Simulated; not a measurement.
# CH9NOSi2: a spread of methods and bases, part 2 of 2

Gaussian basis; the settings change from run to run. The steps go on from the part before.

### 8 PBE0-DH/def2-TZVP

Options: unrestricted orbitals, density fitting with def2-universal-jkfit.

in.yaml

```yaml
crystal:
  periodic: [false, false, false]
  atoms:
    - {symbol: C, position_ang: [-1.404806, -0.304305, 1.299631]}
    - {symbol: Si, position_ang: [0.314366, 0.124179, 0.701995]}
    - {symbol: N, position_ang: [1.036091, -1.358477, 0.123462]}
    - {symbol: Si, position_ang: [0.283632, 1.384928, -1.281401]}
    - {symbol: O, position_ang: [0.166514, 0.220444, -2.455975]}
    - {symbol: H, position_ang: [-1.921962, 0.593295, 1.646658]}
    - {symbol: H, position_ang: [-1.998229, -0.747959, 0.496950]}
    - {symbol: H, position_ang: [-1.367954, -1.010910, 2.133444]}
    - {symbol: H, position_ang: [1.064297, 0.770125, 1.824827]}
    - {symbol: H, position_ang: [2.017191, -1.348249, -0.116214]}
    - {symbol: H, position_ang: [0.826655, -2.209480, 0.625585]}
    - {symbol: H, position_ang: [1.513589, 2.207234, -1.478398]}
    - {symbol: H, position_ang: [-0.878325, 2.309825, -1.392456]}
    - {symbol: H, position_ang: [0.336043, -0.659851, -2.099310]}
basis:
  gaussian: {orbitals: def2-TZVP, fitting: {mean_field: def2-universal-jkfit}}
magnetization: {spin_polarized: true, initial_magnetization: 0}
hamiltonian: {xc: {name: PBE0-DH}}
output: {forces: true}
```

On the command line:

```bash
> dft run in.yaml --threads 4 --pin off --events-out ev --progress --plain --max-ram 10444MiB
```

The program printed:

```text
Functional definition: PBE0-DH
  name "PBE0-DH"
  cite "Brémond & Adamo, J. Chem. Phys. 135, 024106 (2011) doi:10.1063/1.3604569"
  cite "Perdew, Burke & Ernzerhof, Phys. Rev. Lett. 77, 3865 (1996) doi:10.1103/PhysRevLett.77.3865"
  parameter a = 1/2
  parameter c = 1/8
  exchange = (1 - a)*pbe_x + a*exact_x
  correlation = (1 - c)*pbe_c + c*(mp2_os + mp2_ss)
647 factors; integrals over basis functions are off by at most 8.8e-1 eV
mean field evaluation 1: about -20454.9195 eV, gradient 5.0e1 eV
mean field evaluation 2: about -20454.9198 eV, gradient 5.0e1 eV
mean field evaluation 4: about -20463.9794 eV, gradient 5.4e0 eV
mean field evaluation 8: about -20464.0906 eV, gradient 1.2e-1 eV
mean field evaluation 16: about -20464.0906 eV, gradient 3.3e-6 eV
mean field -20464.09061818 eV, -752.0414591591 hartree, gradient 3.3e-6 eV, S^2 0.000000; 0 other end points of the search recorded, 0 dependent functions left out
13 core orbitals not correlated: weight in the atoms' cores, before any rotation towards them, 1.000 or more for the frozen orbitals, at most 0.000 for the correlated occupied ones
reference -20464.09064228 eV, -752.0414600450 hartree; 16, 16 occupied and 192, 192 virtual orbitals, 647 factors
second order -28.60990215 eV of doubles, -0.00000000 eV of singles
the calculation of the forces begins
Total energy: -20467.66688005 eV, -752.1728843589 hartree
Atom 0 at    -1.404806    -0.304305     1.299631 Å, force    -0.029128    -0.007218     0.017473 eV/Å
Atom 1 at     0.314366     0.124179     0.701995 Å, force     0.019351    -0.072949     0.012890 eV/Å
Atom 2 at     1.036091    -1.358477     0.123462 Å, force     0.054485    -0.018534     0.088434 eV/Å
Atom 3 at     0.283632     1.384928    -1.281401 Å, force    -0.008994    -0.039367    -0.124999 eV/Å
Atom 4 at     0.166514     0.220444    -2.455975 Å, force     0.054619    -0.051374     0.215384 eV/Å
Atom 5 at    -1.921962     0.593295     1.646658 Å, force     0.051422    -0.090848    -0.033307 eV/Å
Atom 6 at    -1.998229    -0.747959     0.496950 Å, force     0.061274     0.043828     0.084020 eV/Å
Atom 7 at    -1.367954    -1.010910     2.133444 Å, force    -0.002711     0.073538    -0.087162 eV/Å
Atom 8 at     1.064297     0.770125     1.824827 Å, force    -0.049641    -0.048222    -0.078559 eV/Å
Atom 9 at     2.017191    -1.348249    -0.116214 Å, force    -0.143536     0.000001     0.039015 eV/Å
Atom 10 at     0.826655    -2.209480     0.625585 Å, force     0.035106     0.132836    -0.069901 eV/Å
Atom 11 at     1.513589     2.207234    -1.478398 Å, force    -0.087468    -0.061744     0.011867 eV/Å
Atom 12 at    -0.878325     2.309825    -1.392456 Å, force     0.083525    -0.066133     0.005149 eV/Å
Atom 13 at     0.336043    -0.659851    -2.099310 Å, force    -0.038305     0.206185    -0.080303 eV/Å
Dipole moment:     0.104831    -0.378579     0.468906 e Å
```

It took 9.5 s on 4 threads of Intel Xeon Platinum 8488C, shared host; peak memory 0.98 GiB.

Largest force 0.228 eV/Å, dipole 2.94 D, ⟨S²⟩ 0.000.

### 9 PBE/def2-TZVPD

in.yaml: that of step 8 with these lines changed.

```diff
@@ -18,5 +18,3 @@
 basis:
-  gaussian: {orbitals: def2-TZVP, fitting: {mean_field: def2-universal-jkfit}}
-magnetization: {spin_polarized: true, initial_magnetization: 0}
-hamiltonian: {xc: {name: PBE0-DH}}
-output: {forces: true}
+  gaussian: {orbitals: def2-TZVPD}
+hamiltonian: {xc: {name: PBE}}
```

The command is unchanged.

The program printed:

```text
Functional definition: PBE
  name "PBE"
  cite "Perdew, Burke & Ernzerhof, Phys. Rev. Lett. 77, 3865 (1996) doi:10.1103/PhysRevLett.77.3865"
  parent pbe
  parameter kappa = 0.804
  parameter beta = 0.06672455060314922
  exchange = pbe_x(kappa = kappa, mu = beta*pi^2/3)
  correlation = pbe_c(beta = beta)
1546 factors; their error is unknown
mean field evaluation 1: about -20445.1453 eV, gradient 1.1e2 eV
mean field evaluation 2: about -20358.0773 eV, gradient 2.1e2 eV
mean field evaluation 4: about -20465.8072 eV, gradient 2.2e1 eV
mean field evaluation 8: about -20466.8200 eV, gradient 1.5e-1 eV
mean field evaluation 16: about -20466.7877 eV, gradient 4.0e-4 eV
mean field -20466.78769162 eV, -752.1405747802 hartree, gradient 8.3e-5 eV, S^2 0.000000; 0 other end points of the search recorded, 0 dependent functions left out
reference -20466.78775758 eV, -752.1405772041 hartree; 29, 29 occupied and 252, 252 virtual orbitals, 1546 factors
Total energy: -20466.78775758 eV, -752.1405772041 hartree
```

Run time: 2.1 s. Hardware: 4 threads of Intel Xeon Platinum 8488C, shared host.

### 10 The runs in one table

```
               level  charge  multiplicity               geometry  functions  energy (eV)   time
   SPW92/aug-cc-pVTZ       1             2                 shaken        445   -20369.857   17 s
rPW86-PBE/cc-pVTZ-DK       0             1                relaxed        284   -20542.610  2.5 s
    B3LYP/def2-TZVPD      -1             2  relaxed, point charge        281   -20490.134    6 s
        PBE0/cc-pVTZ       0             1                 shaken        284   -20451.659   19 s
 PBE0-DH/aug-pcseg-2       1             2                 shaken        445   -20451.127  3 min
   wB97X-V/def2-SVPD       0             1                 shaken        183   -20454.464   12 s
   PBE0-DH/def2-TZVP       0             1                relaxed        221   -20467.667  9.5 s
      PBE/def2-TZVPD       0             1                relaxed        281   -20466.788  2.1 s
```

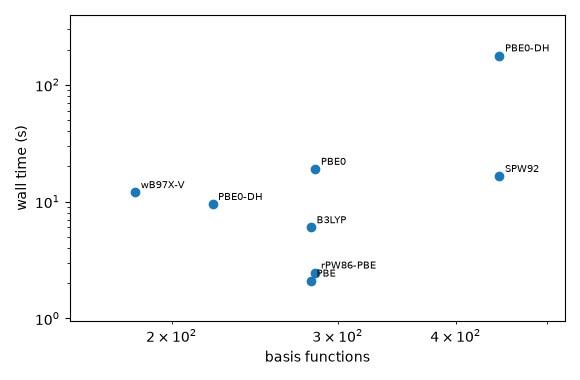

Wall time against the number of basis functions (shared host).

### 11 Results

What follows sums up all 2 parts.

| quantity | value |
| --- | --- |
| runs | 8 |
| quickest | PBE/def2-TZVPD, 2.1 s |
| slowest | PBE0-DH/aug-pcseg-2, 3 min |
| spread of total energies, same state and geometry | 75.8 eV |

In words: Run time spans a factor of 85, from PBE/def2-TZVPD to PBE0-DH/aug-pcseg-2. The jobs differ in tasks and options as well as level. The totals spread over 76 eV; they can't be compared across methods or bases. Some of these runs are scalar-relativistic and others not, which shifts the totals of all-electron atoms past neon by eV; core potentials, where a basis has them, take the core out of the total altogether. At the PBE0-D4/def2-TZVP geometry and in the same state, runs without warnings or point charges leave forces up to 0.23 eV/Å (PBE0-DH/def2-TZVP), against 70.2 eV/Å where the atoms were moved.
